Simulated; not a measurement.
# Phonon branches of RbBr

RbBr in the cubic space group Fm3̄m, a = 7.017 Å. Frequencies computed with PBE from the forces in 2 × 2 × 2 supercells with displaced atoms, at the computed lattice constants. The density of states is smoothed a little.

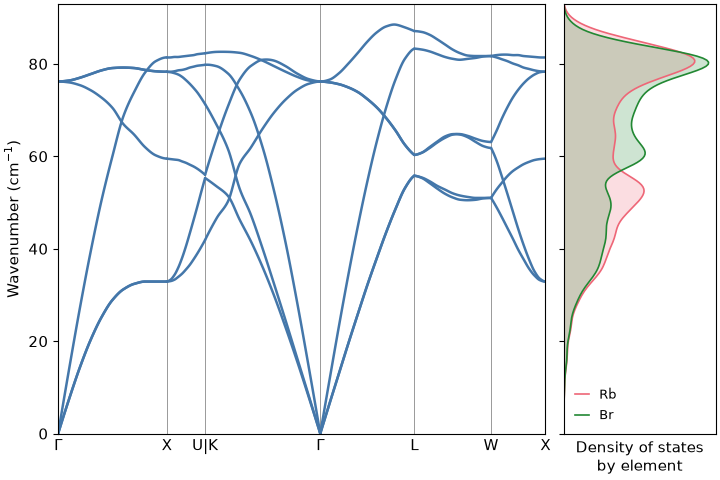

**What do the slopes of the acoustic branches at Γ tell?** The slopes of the acoustic branches next to Γ give speeds of sound towards X of 1.6 km/s for the two transverse waves and 2.9 km/s for the longitudinal one.

**Which of the acoustic branches coincide along a line from Γ?** Along Γ–X, for example, the two lowest branches coincide: they are the transverse acoustic pair, which reaches 32.9 cm⁻¹ at X.

**How many atoms does the primitive cell hold, judging by the number of branches?** Two: there are 6 branches, three for each atom.

**What is the highest frequency on the path, in cm⁻¹ and in THz?** 88.5 cm⁻¹, which is 2.65 THz.

The LO–TO splitting isn't included, so the longitudinal optical branches near Γ lie too low.

Measured cost: 2.7 min on 8 threads of Arm Neoverse V1, shared host (finite-displacement phonons and self-consistent phonons, PBE, RbBr, 2 atoms in the unit cell, k-mesh 4×4×4, cutoff 420 eV, supercell 2×2×2).
